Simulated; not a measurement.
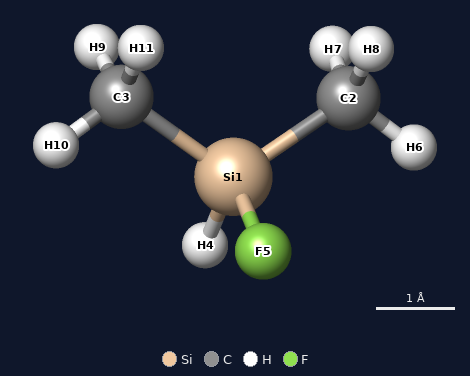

*The structure (ball-and-stick view, seen at a tilt; atoms are numbered from 1 in the order of the input).*

# C$_{2}$H$_{7}$FSi: single-point calculation

C$_{2}$H$_{7}$FSi, computed with RKS CAM-B3LYP-D4/def2-TZVPP.

The geometry comes from this level: PBE0-D4/def2-TZVP.

Input
```yaml
crystal:
  periodic: [false, false, false]
  atoms:
    - {symbol: Si, position_ang: [-0.435978, 0.335407, -1.119801]}
    - {symbol: C, position_ang: [-1.792360, -0.196464, 0.031327]}
    - {symbol: C, position_ang: [1.027638, -0.806520, -1.079789]}
    - {symbol: H, position_ang: [-0.953826, 0.471487, -2.508235]}
    - {symbol: F, position_ang: [0.057489, 1.799493, -0.671660]}
    - {symbol: H, position_ang: [-2.618813, 0.517643, 0.018122]}
    - {symbol: H, position_ang: [-2.185768, -1.172419, -0.266409]}
    - {symbol: H, position_ang: [-1.427908, -0.277676, 1.058460]}
    - {symbol: H, position_ang: [0.741104, -1.807530, -1.414096]}
    - {symbol: H, position_ang: [1.822408, -0.446903, -1.737157]}
    - {symbol: H, position_ang: [1.433305, -0.890855, -0.068476]}
basis:
  gaussian: {orbitals: def2-TZVPP}
hamiltonian: {xc: {name: CAM-B3LYP}, dispersion: d4}
```

Hardware: 8 threads of Arm Neoverse N1, 23 GiB of memory available, shared host.

Launched with:
```bash
dft run in.yaml --threads 8 --pin off --events-out ev --progress --plain --max-ram 19148MiB
```

Log
```
Functional definition: CAM-B3LYP
  name "CAM-B3LYP"
  cite "Yanai, Tew & Handy, Chem. Phys. Lett. 393, 51 (2004) doi:10.1016/j.cplett.2004.06.011"
  cite "Iikura, Tsuneda, Yanai & Hirao, J. Chem. Phys. 115, 3540 (2001) doi:10.1063/1.1383587"
  cite "Becke, Phys. Rev. A 38, 3098 (1988) doi:10.1103/PhysRevA.38.3098"
  cite "Lee, Yang & Parr, Phys. Rev. B 37, 785 (1988) doi:10.1103/PhysRevB.37.785"
  cite "Vosko, Wilk & Nusair, Can. J. Phys. 58, 1200 (1980) doi:10.1139/p80-159"
  parameter alpha = 0.19
  parameter beta = 0.46
  parameter omega = 0.33/bohr
  parameter ac = 0.81
  # Exact exchange under (alpha + beta erf(omega r))/r, Becke's under what is left of 1/r.
  exchange = (1 - alpha - beta)*b88_x + beta*b88_x_sr(omega) + alpha*exact_x + beta*exact_x_lr(omega)
  correlation = (1 - ac)*vwn5_c + ac*lyp_c
1220 factors; their error is unknown
315 factors; integrals over basis functions are off by at most 1.0e-5 eV
mean field evaluation 1: about -12778.1129 eV, gradient 6.4e1 eV
mean field evaluation 2: about -12779.0540 eV, gradient 6.0e1 eV
mean field evaluation 4: about -12785.9532 eV, gradient 2.4e0 eV
mean field evaluation 8: about -12785.9611 eV, gradient 5.2e-2 eV
mean field evaluation 16: about -12785.9669 eV, gradient 3.1e-5 eV
mean field -12785.96692268 eV, -469.8756177687 hartree, gradient 3.1e-5 eV, S^2 0.000000; 0 other end points of the search recorded, 0 dependent functions left out
reference -12785.96705344 eV, -469.8756225742 hartree; 21, 21 occupied and 212, 212 virtual orbitals, 1220 factors
Total energy: -12786.12342082 eV, -469.8813689692 hartree
```

Key numbers

| quantity | value |
| --- | --- |
| outcome | converged |
| total energy | −12786.1234 eV |
| mean-field energy | −12785.9671 eV |
| dispersion energy | −0.1564 eV |
| SCF solution under orbital rotations | stable |
| wall time | 2 s (CPU time 13 s) |
| peak memory | 0.7 GiB |
